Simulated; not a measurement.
# A two-dimensional sheet of SnO: a line through a two-coordinate scan, part 2 of 2

Aim: follow the energy of a two-dimensional sheet of SnO (4 atoms in the cell) along one coordinate, lattice constant a of the sheet (both vectors scaled alike), with the other held at thickness: height of Sn4 above Sn1, all heights scaled alike = 2.282 Å.

DFT PBE+D3(BJ), scalar-relativistic, plane waves, PAW. Earlier steps stand in the parts before.

**7. Grid point (4.024 Å, 2.282 Å)**

Contents of input.yaml:

```yaml
crystal:
  lattice:
    - [4.024, 0.0, 0.0]
    - [0.0, 4.024, 0.0]
    - [0.0, 0.0, 30.6334027786]
  atoms:
    - { symbol: Sn, position: [0.5, 0.0, 0.4627530768] }
    - { symbol: O, position: [0.0, 0.0, 0.5] }
    - { symbol: O, position: [0.5, 0.5, 0.5] }
    - { symbol: Sn, position: [0.0, 0.5, 0.5372469232] }
  periodic: [true, true, false]
basis:
  ecutwfc: 420
kpoints:
  mp_grid: { grid: [6, 6, 1] }
hamiltonian:
  xc: pbe
  dispersion: d3bj
scf:
  occupations: { method: gaussian, width: 0.02 }
output:
  forces: true
  stress: true
  eigenvalues: true
```

The run is started by

```sh
$ dft run input.yaml --threads 1 --pin off --max-ram 3072MiB --backend cpu --events-out ev --progress --plain --runs-dir out
```

Log:

```text
Warning: RAYON_NUM_THREADS=1 ignored (pool sized by the plan → 1); use --threads N
Engine: dft, x86_64-unknown-linux-gnu
Pseudopotentials: kind: paw
Pseudopotential: Sn, paw, valence charge 14, recommended cutoff 420 eV (normal), Sn.paw
Pseudopotential: O, paw, valence charge 6, recommended cutoff 420 eV (normal), O.paw
Functional definition: PBE
  parameter kappa = 0.804
  parameter beta = 0.06672455060314922
  exchange = pbe_x(kappa = kappa, mu = beta*pi^2/3)
  correlation = pbe_c(beta = beta)
Crystal: 4 atoms, lattice volume = 496.034 Å³
Basis set: ecut = 420 eV, 9743 PW (Γ), exchange–correlation on 54×54×432 points (8 copies of the dense FFT grid, shifted against one another)
Bands: 24, of which v1, the nominal top of the filled ones, is band 20 counted from 1 (19 counted from 0)
Symmetry: 16 space group operations
Space group: P4/nmm (ITA 129), of the structure as read, at distance tolerance 7.9e-5 Å
k-points: 10 of 36
Non-local potential: Sn, projectors of the file, l = 0: 2, l = 1: 2, l = 2: 2, l = 3: 2
Non-local potential: O, projectors of the file, l = 0: 2, l = 1: 2, l = 2: 1
PAW form: soft (Blöchl's): semilocal exchange-correlation on the pseudo side does not see the compensation charge
PAW one-centre angular grid: Sn, 590 points (default); XC on 64 Gauss nodes
PAW one-centre angular grid: O, 110 points (default); XC on 64 Gauss nodes
Initial density: superposition of atomic densities (neutral atoms: chi_scale 0, normalization atom), corrected by the library's trained network
Initial wavefunctions: pseudopotential atomic-orbital guess
Functional: x = pbe(κ = 0.804, μ = 0.2195149727645171), c = pbe(β = 0.06672455060314922)
SCF iter   1: F=—  HF=-13183.643776 eV  |F-HF|=—  |Δ(HF+E_count)|=         —  Δρ=2.25e-3  dr2=7.35e-2  ethr=1.77e-3  ⟨swp⟩=9.6  Hψ=1277  notcnv=0
preconditioner: auto → Resta (q_TF=auto, 1.793 Å⁻¹)  ε∞=1.4  [insulator: Δε(μ)=2.513 eV  Ē_g=17.111 eV  σ=0.020 eV  W_gap=1.00  n_scr=52 (ndim 8)  ℏωp=10.5 eV  f_vac=0.794  D(μ)=0.00/eV (n_scr^D=0)  ε∞_Penn≈1.4  vacuum switching on, ρ_ref=2.1e-2 e/Å³]
SCF iter   2: F=—  HF=-13183.641868 eV  |F-HF|=—  |Δ(HF+E_count)|=   1.91e-3  Δρ=3.35e-3  dr2=6.34e-2  ethr=1.84e-4  ⟨swp⟩=4.7  Hψ=705  notcnv=0
SCF iter   3: F=—  HF=-13183.629728 eV  |F-HF|=—  |Δ(HF+E_count)|=   1.21e-2  Δρ=3.20e-4  dr2=1.20e-3  ethr=1.59e-4  ⟨swp⟩=2.9  Hψ=368  notcnv=0
SCF iter   4: F=—  HF=-13183.631525 eV  |F-HF|=—  |Δ(HF+E_count)|=   1.80e-3  Δρ=1.27e-4  dr2=1.64e-4  ethr=3.00e-6  ⟨swp⟩=3.6  Hψ=588  notcnv=0
SCF iter   5: F=—  HF=-13183.632205 eV  |F-HF|=—  |Δ(HF+E_count)|=   6.80e-4  Δρ=4.84e-5  dr2=1.30e-5  ethr=4.11e-7  ⟨swp⟩=4.4  Hψ=566  notcnv=0
SCF iter   6: F=—  HF=-13183.632305 eV  |F-HF|=—  |Δ(HF+E_count)|=   1.00e-4  Δρ=1.20e-5  dr2=1.38e-6  ethr=3.26e-8  ⟨swp⟩=3.0  Hψ=397  notcnv=0
SCF iter   7: F=-13183.632306 eV  HF=-13183.632306 eV  |F-HF|=7.85e-8  |Δ(HF+E_count)|=   9.43e-7  Δρ=1.83e-6  dr2=2.69e-8  ethr=2.50e-10  ⟨swp⟩=9.8  Hψ=1653  notcnv=0
SCF 1 converged in 7 iterations: F = -13183.632306 eV  dr2 = 2.69e-8
SCF converged after 7 iterations
Free energy (F): -13183.632306 eV
Harris-Foulkes:  -13183.632306 eV  (|F-HF|=7.85e-8)
Internal energy: -13183.632306 eV  (E = F + TS)
E sigma→0 (E₀):  -13183.632306 eV
Fermi energy:    -3.838515 eV
--- Per-component energies (eV) ---
  E_band       = -729.431448
  E_kinetic    = 717.037594
  E_local      = -60294.811659  (includes V_loc(G=0)·N_el)
  E_nonlocal   = 30.995989
  E_hartree    = 29985.909185
  E_xc         = -911.380454
  E_vxc        = -377.988010  (∫ρ·V_xc dr)
  E_paw        = -8585.347341  (= ΣΔE_a)
  E_vpaw       = -776.511933  (= ΣTr[D̂ρ^β])
  E_aug_tail   = 0.004731  (compensation charges beyond the density's cutoff)
  E_ewald      = 25874.454527
  E_disp       = -0.494878  (pairwise vdW)
  E_smearing   = -0.000000  (= −TS)
  E_closure    = -0.000000  (closes the sum)
  Σ components = -13183.632306   (vs F -13183.632306, Δ=0.00e0)
--- Forces (eV/Å), atoms counted from 1 ---
  atom   1  Sn     0.00000000     0.00000000     0.41280733
  atom   2  O     -0.00000000     0.00000000     0.00000000
  atom   3  O     -0.00000000     0.00000000    -0.00000000
  atom   4  Sn     0.00000000     0.00000000    -0.41280733
  max |Σ_I F_I| component: 5.55e-17 eV/Å
--- 2D stress c σ (N/m, compression-positive) ---
       -3.612439       0.000000       0.000000
        0.000000      -3.612439       0.000000
        0.000000       0.000000       0.000000
  P = ½ c Tr σ = -3.6124 N/m
--- Band table (eV; the first three rows and the last of 10) ---
  k-point 0: bands = ["-25.7052", "-25.4406", "-25.4379", "-25.4379", "-25.4284", "-25.4104", "-25.3964", "-25.3918", "-25.3781", "-25.3781", "-23.1244", "-21.2495", "-11.4477", "-9.4647", "-9.4647", "-8.9591", "-6.9671", "-6.8683", "-6.8683", "-5.0995", "-2.5850", "-2.5431", "-0.1357", "-0.0774"]
  k-point 1: bands = ["-25.6928", "-25.4483", "-25.4399", "-25.4338", "-25.4325", "-25.4161", "-25.4053", "-25.3943", "-25.3776", "-25.3761", "-22.9808", "-21.3541", "-11.4457", "-9.4113", "-9.3705", "-9.3133", "-7.2043", "-7.0715", "-6.6733", "-5.0923", "-2.0726", "-2.0066", "-0.7534", "0.1084"]
  k-point 2: bands = ["-25.6584", "-25.5234", "-25.4437", "-25.4402", "-25.4237", "-25.4124", "-25.3915", "-25.3889", "-25.3785", "-25.3754", "-22.6036", "-21.6601", "-11.3603", "-10.2375", "-9.0825", "-8.8865", "-7.6829", "-7.5999", "-6.2712", "-5.2009", "-1.6558", "-1.3843", "-0.8539", "-0.4590"]
  k-point 9: bands = ["-25.6283", "-25.6283", "-25.4336", "-25.4336", "-25.4086", "-25.4086", "-25.3716", "-25.3716", "-25.3693", "-25.3693", "-21.9607", "-21.9607", "-12.2404", "-12.2404", "-8.4681", "-8.4681", "-6.2478", "-6.2478", "-5.9547", "-5.9547", "-2.1445", "-2.1445", "-0.0376", "-0.0376"]
```

Run time: 8.9 s. Hardware: 1 thread of AMD EPYC 7R43 (Zen 3), shared host; peak memory 0.61 GiB.

This gives gap on the mesh 2.51 eV; ionisation potential 5.09 eV; electron affinity 2.58 eV.

**8. The line in numbers**

This closing draws on all 2 parts.

| lattice constant a of the sheet (both vectors scaled alike) (Å) | step | energy (meV/atom) | slope (meV/atom per Å) | band gap on the k-mesh (eV) |
| --- | --- | --- | --- | --- |
| 3.515 | 3 | 243 | −1615 | 3.07 |
| 3.617 | 4 | 110 | −1013 | 3.20 |
| 3.719 | – | 33 | −524 | 3.19 |
| 3.821 | 5 | 0 | −128 | 2.97 |
| 3.922 | 6 | 3.7 | 192 | 2.72 |
| 4.024 | 7 | 37 | 454 | 2.51 |
| 4.126 | – | 94 | 659 | 2.34 |

Energies count from the lowest point of the line. Rows without a step come from runs not printed here or follow by symmetry. Slopes come from the forces (and the stress, where the cell changes), not from differences of energies.

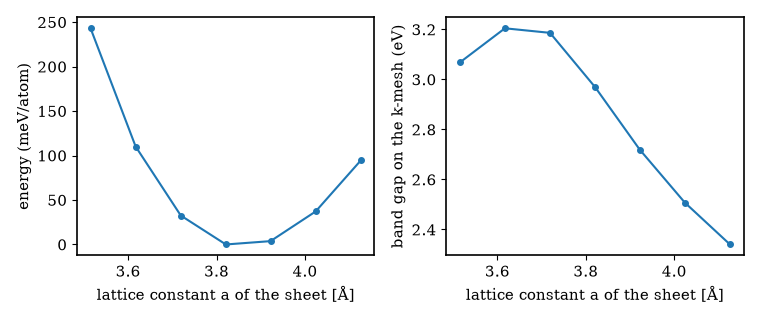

Energy and band gap on the k-mesh along the line.

The lowest point of the line is at 3.821 Å. A fit to energies and slopes at the lowest point and its two neighbours puts the minimum at 3.8591 Å, with a curvature of about 3200 meV/atom per Å². The highest point computed, at 3.515 Å, lies 243 meV/atom above the lowest. This is one cut through a surface in two coordinates; the map's lowest point lies off it.

The gaps are Kohn-Sham values of a semilocal functional, not quasiparticle or optical gaps. Such gaps usually fall short of the measured ones.
